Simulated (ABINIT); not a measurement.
# AlAs (F-43m): changed settings of a GW run in ABINIT

A base run on AlAs (F-43m), then changed inputs.

Method: PBE and many-body steps on it, plane waves, in ABINIT 10.8.3.

**1. The structure**

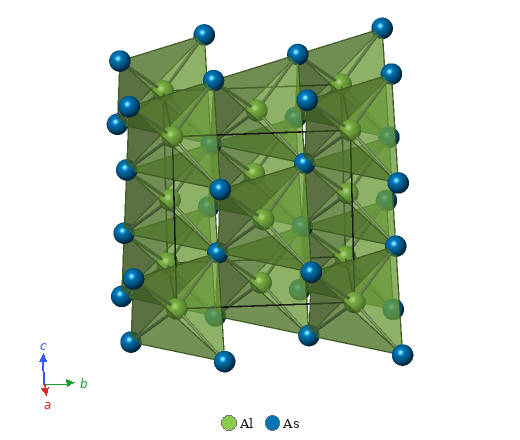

Start, viewed slightly off an axis; aluminium green, arsenic blue. This picture shows the conventional cell, with its axes. Some periodic images of atoms are drawn too.

The cell and positions come from the Crystallography Open Database and are kept as given unless a step says otherwise.

**2. Screening, 4×4×4 mesh, 148 bands, screening to 190.5 eV**

This step: ABINIT 10.8.3; RPA screening on PBE, plane waves, norm-conserving pseudopotentials.

The RPA dielectric matrix is built and inverted for each q.

run.abi

```
acell 3*1.0 Angstrom
rprim 
  0.000000000000 2.830400000000 2.830400000000
  2.830400000000 0.000000000000 2.830400000000
  2.830400000000 2.830400000000 -0.000000000000
ntypat 2
znucl 13 33
natom 2
typat 1 2
xred 
  0.000000000000 0.000000000000 0.000000000000
  0.250000000000 0.250000000000 0.250000000000
pp_dirpath "pseudos"
pseudos "Al.upf, As.upf"
ecut 44
ngkpt 4 4 4
nshiftk 1
shiftk 0 0 0
kptopt 1
chksymbreak 0
istwfk *1
occopt 1
irdwfk 1
optdriver 3
nband 148
ecuteps 7
inclvkb 2
awtr 1
symchi 1
indata_prefix "in"
outdata_prefix "out"
tmpdata_prefix "tmp"
```

Command:

```console
> OMP_NUM_THREADS=1 mpirun -n 8 abinit run.abi > log
```

What it wrote:

```text
.Version 10.8.3 of ABINIT. v10.8.2 released Aug 2026.

 Symmetries : space group F-4 3 m (#216); Bravais cF (face-center cubic)
[... echo of the input left out ...]
== DATASET  1 ==================================================================
-   mpi_nproc: 8, omp_nthreads: 1 (-1 if OMP is not activated)

--- !DatasetInfo
iteration_state: {dtset: 1, }
dimensions: {natom: 2, nkpt: 8, mband: 148, nsppol: 1, nspinor: 1, nspden: 1, mpw: 4314, }
cutoff_energies: {ecut:  44.0, pawecutdg:  -1.0, }
electrons: {nelect:   2.60000000E+01, charge:   0.00000000E+00, occopt:   1.00000000E+00, tsmear:   1.00000000E-02, }

 SCREENING: Calculation of the susceptibility and dielectric matrices

 Based on a program developped by R.W. Godby, V. Olevano, G. Onida, and L. Reining.
 Incorporated in ABINIT by V. Olevano, G.-M. Rignanese, and M. Torrent.
.Using double precision arithmetic ; gwpc =  8

[... cell and pseudopotentials left out ...]
--------------------------------------------------------------------------------

 ==== K-mesh for the wavefunctions ====
 Number of points in the irreducible wedge :     8
[... list of points left out ...]
 Together with 24 symmetry operations and time-reversal symmetry
 yields    64 points in the full Brillouin Zone.

 ==== Q-mesh for the screening function ====
 Number of points in the irreducible wedge :     8
[... list of points left out ...]
 Together with 24 symmetry operations and time-reversal symmetry
 yields    64 points in the full Brillouin Zone.

 setmesh: FFT mesh size selected  =    32x   32x   32
          total number of points  =        32768

 vcoul_init : cutoff-mode = AUXILIARY_FUNCTION
 q-points for optical limit:   1
     1)      0.000010    0.000020    0.000030

- screening: taking advantage of time-reversal symmetry
- Maximum band index for partially occupied states nbvw = 13
- Remaining bands to be divided among processors   nbcw = 135
- Number of bands treated by each node ~16

 Number of electrons calculated from density =   26.0000; Expected =   26.0000
 average of density, n =  0.084958
 r_s =    1.4111
 omega_plasma =   28.1162 [eV]

 calculating chi0 at frequencies [eV] :
  1    0.000000E+00    0.000000E+00
  2    0.000000E+00    2.811624E+01

--------------------------------------------------------------------------------
  q-point number  1        q = ( 0.000000, 0.000000, 0.000000) [r.l.u.]
--------------------------------------------------------------------------------
[... chi0 elements left out ...]
 For q-point:  0.000010 0.000020 0.000030
  dielectric constant =  14.2193
  dielectric constant without local fields =  15.9582

  Average fulfillment of the sum rule on Im[epsilon] for q-point    1 :     49.04  [%]
[... wings left out ...]
  q-point number  2        q = ( 0.250000, 0.000000, 0.000000) [r.l.u.]
--------------------------------------------------------------------------------
[... chi0 elements left out ...]
  Average fulfillment of the sum rule on Im[epsilon] for q-point    2 :     54.53  [%]

 [... 6 further q-points ...]
```

Run time: 83 s. Hardware: 8 MPI ranks of Arm Neoverse N1, shared host; peak memory 1.8 GiB.

Numbers from this step:

| Quantity | Value |
| --- | --- |
| ε∞ with local fields, on this mesh, along the program's q direction | 14.22 |
| the same without local fields | 15.96 |
| plasma frequency | 28.12 eV |
| plane waves in the screening matrix | 283 |

Local fields lower ε∞ by 11 %. On a Γ-centred mesh this coarse the value itself is usually too large, while a short band sum pulls it down.

**3. Base**

The self-energy is evaluated for the states that the input lists, and the levels follow from it, in one-shot runs by the linearised quasiparticle equation.

This step: G0W0 on PBE, plane waves, norm-conserving pseudopotentials.

Edit run.abi of step 2 so:

```diff
@@ -23,8 +23,17 @@
 irdwfk 1
-optdriver 3
+optdriver 4
 nband 148
+gwcalctyp 0
+ecutsigx 44
+symsigma 1
+nkptgw 2
+kptgw 
+  0.0000000000 0.0000000000 0.0000000000
+  0.5000000000 0.5000000000 0.0000000000
+bdgw 
+  11 17
+  12 15
 ecuteps 7
-inclvkb 2
-awtr 1
-symchi 1
+irdscr 1
+ppmodel 1
 indata_prefix "in"
```

What it wrote:

```text
.Version 10.8.3 of ABINIT. v10.8.2 released Aug 2026.

 Symmetries : space group F-4 3 m (#216); Bravais cF (face-center cubic)
[... echo of the input left out ...]
== DATASET  1 ==================================================================
-   mpi_nproc: 8, omp_nthreads: 1 (-1 if OMP is not activated)

--- !DatasetInfo
iteration_state: {dtset: 1, }
dimensions: {natom: 2, nkpt: 8, mband: 148, nsppol: 1, nspinor: 1, nspden: 1, mpw: 4314, }
cutoff_energies: {ecut:  44.0, pawecutdg:  -1.0, }
electrons: {nelect:   2.60000000E+01, charge:   0.00000000E+00, occopt:   1.00000000E+00, tsmear:   1.00000000E-02, }

 SIGMA: Calculation of the GW corrections

 Based on a program developped by R.W. Godby, V. Olevano, G. Onida, and L. Reining.
 Incorporated in ABINIT by V. Olevano, G.-M. Rignanese, and M. Torrent.
.Using double precision arithmetic ; gwpc =  8

[... cell and pseudopotentials left out ...]
--------------------------------------------------------------------------------

 ==== K-mesh for the wavefunctions ====
 Number of points in the irreducible wedge :     8
[... list of points left out ...]
 Together with 24 symmetry operations and time-reversal symmetry
 yields    64 points in the full Brillouin Zone.

 ==== Q-mesh for screening function ====
 Number of points in the irreducible wedge :     8
[... list of points left out ...]
 Together with 24 symmetry operations and time-reversal symmetry
 yields    64 points in the full Brillouin Zone.

 vcoul_init : cutoff-mode = AUXILIARY_FUNCTION
 q-points for optical limit:   1
     1)      0.000010    0.000020    0.000030
 setmesh: FFT mesh size selected  =    45x   45x   45
          total number of points  =        91125

 Number of electrons calculated from density =   26.0000; Expected =   26.0000
 average of density, n =  0.084958
 r_s =    1.4111
 omega_plasma =   28.1162 [eV]

 === KS Band Gaps ===
  >>>> For spin  1
   Minimum direct gap =   2.0442 [eV], located at k-point      :   0.0000  0.0000  0.0000
   Fundamental gap    =   1.4358 [eV], Top of valence bands at :   0.0000  0.0000  0.0000
                                       Bottom of conduction at :   0.5000  0.5000  0.0000
 SIGMA fundamental parameters:
 PLASMON POLE MODEL  1
 number of plane-waves for SigmaX                 4279
 number of plane-waves for SigmaC and W            283
 number of plane-waves for wavefunctions          4279
 number of bands                                   148
 number of independent spin polarizations            1
 number of spinorial components                      1
 number of k-points in IBZ                           8
 number of q-points in IBZ                           8
 number of symmetry operations                      24
 number of k-points in BZ                           64
 number of q-points in BZ                           64
 number of frequencies for dSigma/dE                 9
 frequency step for dSigma/dE [eV]                0.25
 number of omega for Sigma on real axis              0
 max omega for Sigma on real axis  [eV]           0.00
 zcut for avoiding poles [eV]                     0.10

 EPSILON^-1 parameters (SCR file):
 dimension of the eps^-1 matrix on file            283
 dimension of the eps^-1 matrix used               283
 number of plane-waves for wavefunctions          4279
 number of bands                                   148
 number of q-points in IBZ                           8
 number of frequencies                               2
 number of real frequencies                          1
 number of imag frequencies                          1

 matrix elements of self-energy operator (all in [eV])

 Perturbative Calculation

--- !SelfEnergy_ee
iteration_state: {dtset: 1, }
kpoint     : [   0.000,    0.000,    0.000, ]
spin       : 1
KS_gap     :    2.044
QP_gap     :    2.788
Delta_QP_KS:    0.744
data: !SigmaeeData |
     Band     E0 <VxcDFT>   SigX SigC(E0)      Z dSigC/dE  Sig(E)    E-E0       E
       11   4.434 -13.057 -14.997   1.174   0.786  -0.272 -13.660  -0.603   3.831
       12   4.434 -13.057 -14.997   1.174   0.786  -0.272 -13.660  -0.603   3.831
       13   4.434 -13.057 -14.997   1.174   0.786  -0.272 -13.660  -0.603   3.831
       14   6.478 -11.857  -7.665  -4.014   0.795  -0.258 -11.716   0.142   6.619
       15   8.727  -9.563  -5.073  -4.395   0.781  -0.280  -9.489   0.075   8.801
       16   8.727  -9.563  -5.073  -4.395   0.781  -0.280  -9.489   0.075   8.801
       17   8.727  -9.563  -5.073  -4.395   0.781  -0.280  -9.489   0.075   8.801

--- !SelfEnergy_ee
iteration_state: {dtset: 1, }
kpoint     : [   0.500,    0.500,    0.000, ]
spin       : 1
KS_gap     :    3.609
QP_gap     :    4.315
Delta_QP_KS:    0.706
data: !SigmaeeData |
     Band     E0 <VxcDFT>   SigX SigC(E0)      Z dSigC/dE  Sig(E)    E-E0       E
       12   2.260 -11.610 -14.419   1.765   0.765  -0.307 -12.409  -0.798   1.462
       13   2.260 -11.610 -14.419   1.765   0.765  -0.307 -12.409  -0.798   1.462
       14   5.870  -8.423  -4.736  -3.802   0.803  -0.246  -8.515  -0.093   5.777
       15   6.735  -9.140  -5.244  -3.856   0.801  -0.249  -9.109   0.031   6.766

== END DATASET(S) ==============================================================
================================================================================

 -outvars: echo values of variables after computation  --------
           etotal      0.0000000000E+00
            nband         148
             nkpt           8
          spgroup         216
 [... the other variables as echoed above ...]

 Calculation completed.
```

Wall time 20 s (8 MPI ranks); peak memory 1.7 GiB.

This step gave:

```
G0W0 gap on the points computed              : 1.946 eV
starting gap on the mesh                     : 1.436 eV
k of the valence top                         : 0, 0, 0
k of the conduction bottom                   : 0.5, 0.5, 0
Z at the valence top                         : 0.786
Z at the conduction bottom                   : 0.803
least direct G0W0 gap on the computed points : 2.788 eV
```

The gap on the mesh goes from 1.44 eV to 1.95 eV, a correction of +0.51 eV.

**4. Coulomb singularity**

Edit run.abi of step 3 so:

```diff
@@ -38,2 +38,3 @@
 ppmodel 1
+gw_icutcoul 7
 indata_prefix "in"
```

What it wrote:

```text
.Version 10.8.3 of ABINIT. v10.8.2 released Aug 2026.

 Symmetries : space group F-4 3 m (#216); Bravais cF (face-center cubic)
[... echo of the input left out ...]
== DATASET  1 ==================================================================
-   mpi_nproc: 8, omp_nthreads: 1 (-1 if OMP is not activated)

--- !DatasetInfo
iteration_state: {dtset: 1, }
dimensions: {natom: 2, nkpt: 8, mband: 148, nsppol: 1, nspinor: 1, nspden: 1, mpw: 4314, }
cutoff_energies: {ecut:  44.0, pawecutdg:  -1.0, }
electrons: {nelect:   2.60000000E+01, charge:   0.00000000E+00, occopt:   1.00000000E+00, tsmear:   1.00000000E-02, }

 SIGMA: Calculation of the GW corrections

 Based on a program developped by R.W. Godby, V. Olevano, G. Onida, and L. Reining.
 Incorporated in ABINIT by V. Olevano, G.-M. Rignanese, and M. Torrent.
.Using double precision arithmetic ; gwpc =  8

[... cell and pseudopotentials left out ...]
--------------------------------------------------------------------------------

 ==== K-mesh for the wavefunctions ====
 Number of points in the irreducible wedge :     8
[... list of points left out ...]
 Together with 24 symmetry operations and time-reversal symmetry
 yields    64 points in the full Brillouin Zone.

 ==== Q-mesh for screening function ====
 Number of points in the irreducible wedge :     8
[... list of points left out ...]
 Together with 24 symmetry operations and time-reversal symmetry
 yields    64 points in the full Brillouin Zone.

 vcoul_init : cutoff-mode = AUX_GB
 q-points for optical limit:   1
     1)      0.000010    0.000020    0.000030
 setmesh: FFT mesh size selected  =    45x   45x   45
          total number of points  =        91125

 Number of electrons calculated from density =   26.0000; Expected =   26.0000
[...]
number of omega for Sigma on real axis              0
 max omega for Sigma on real axis  [eV]           0.00
 zcut for avoiding poles [eV]                     0.10

 EPSILON^-1 parameters (SCR file):
 dimension of the eps^-1 matrix on file            283
 dimension of the eps^-1 matrix used               283
 number of plane-waves for wavefunctions          4279
 number of bands                                   148
 number of q-points in IBZ                           8
 number of frequencies                               2
 number of real frequencies                          1
 number of imag frequencies                          1

 matrix elements of self-energy operator (all in [eV])

 Perturbative Calculation

--- !SelfEnergy_ee
iteration_state: {dtset: 1, }
kpoint     : [   0.000,    0.000,    0.000, ]
spin       : 1
KS_gap     :    2.044
QP_gap     :    2.790
Delta_QP_KS:    0.746
data: !SigmaeeData |
     Band     E0 <VxcDFT>   SigX SigC(E0)      Z dSigC/dE  Sig(E)    E-E0       E
       11   4.434 -13.057 -15.053   1.200   0.785  -0.274 -13.683  -0.625   3.808
       12   4.434 -13.057 -15.053   1.200   0.785  -0.274 -13.683  -0.625   3.808
       13   4.434 -13.057 -15.053   1.200   0.785  -0.274 -13.683  -0.625   3.808
[...]
--- !SelfEnergy_ee
iteration_state: {dtset: 1, }
kpoint     : [   0.500,    0.500,    0.000, ]
spin       : 1
KS_gap     :    3.609
QP_gap     :    4.316
Delta_QP_KS:    0.707
data: !SigmaeeData |
     Band     E0 <VxcDFT>   SigX SigC(E0)      Z dSigC/dE  Sig(E)    E-E0       E
[...]
14   5.870  -8.423  -4.736  -3.828   0.802  -0.247  -8.536  -0.113   5.756
       15   6.735  -9.140  -5.244  -3.882   0.800  -0.251  -9.129   0.011   6.745

== END DATASET(S) ==============================================================
================================================================================

 -outvars: echo values of variables after computation  --------
           etotal      0.0000000000E+00
            nband         148
             nkpt           8
          spgroup         216
 [... the other variables as echoed above ...]

 Calculation completed.
```

Elapsed: 20 s, on 8 MPI ranks; peak memory 1.7 GiB.

This step gave:

```yaml
g0w0_gap_on_the_points_computed: 1.948 eV
starting_gap_on_the_mesh: 1.436 eV
k_of_the_valence_top: 0, 0, 0
k_of_the_conduction_bottom: 0.5, 0.5, 0
z_at_the_valence_top: 0.785
z_at_the_conduction_bottom: 0.802
least_direct_g0w0_gap_on_the_computed_points: 2.791 eV
```

Against G0W0 in ABINIT (4×4×4 mesh, 148 bands, screening to 190.5 eV, Godby-Needs plasmon pole), the gap moves by +0.002 eV.

**5. Side by side**

Times are wall times on 8 MPI ranks of Arm Neoverse N1, shared host, good to a factor of about two. A run's time includes the screening step that it read.

```csv
run,mesh,bands,screening cutoff (eV),DFT gap (eV),gap on the mesh (eV),direct (eV),ε∞ used,time
base,4×4×4,148,190.5,1.436,1.946,2.788,14.22,1.7 min
Coulomb singularity,4×4×4,148,190.5,1.436,1.948,2.791,14.22,1.7 min
```

**6. Outcome**

```json
{
  "base": "1.946 eV",
  "Coulomb singularity": "1.948 eV",
  "known limits": "not at the basis limit; no spin-orbit coupling; coarse k mesh"
}
```

In words: Coulomb singularity: +0.002 eV against base (keys changed: gw_icutcoul). Bands and cutoff are finite, so the gap is not at the basis limit. The miss can reach some tenths of an eV and take either sign; the mesh is an error of its own. In the G0W0 runs levels were corrected at 2 k points alone, so a gap called «on the mesh» is the least over those, and an edge elsewhere would be missed. The 4×4×4 mesh is coarse for this cell, which bears on the long-range parts of exchange and screening. The many-body steps are scalar-relativistic: spin-orbit coupling is not in them.

[Paths, hosts, dates, memory and timing lines, banners, echoed tables and standing remarks are left out of the program output.]

[Logs are printed without paths, hosts, clocks, repeated set-up lines and the standing remarks that a program may print on its own settings, such as how far it seeks lower states.]

[Runs of the session that timed out or met a known fault of the program may be left out.]

[Hosts, paths, dates, database ids (printed as entryN), source tags and the programs' standing remarks are cut or masked in the printed files.]

[G0W0 gaps are taken among the corrected bands and points alone; a level outside them can change the order at an edge.]

[Where the unnamed code stands beside ABINIT at settings called matched, ABINIT's density can come from a denser mesh and the files from another edition; pairs whose starting gaps differed by over 0.03 eV were left out, so agreement reads better than it is.]
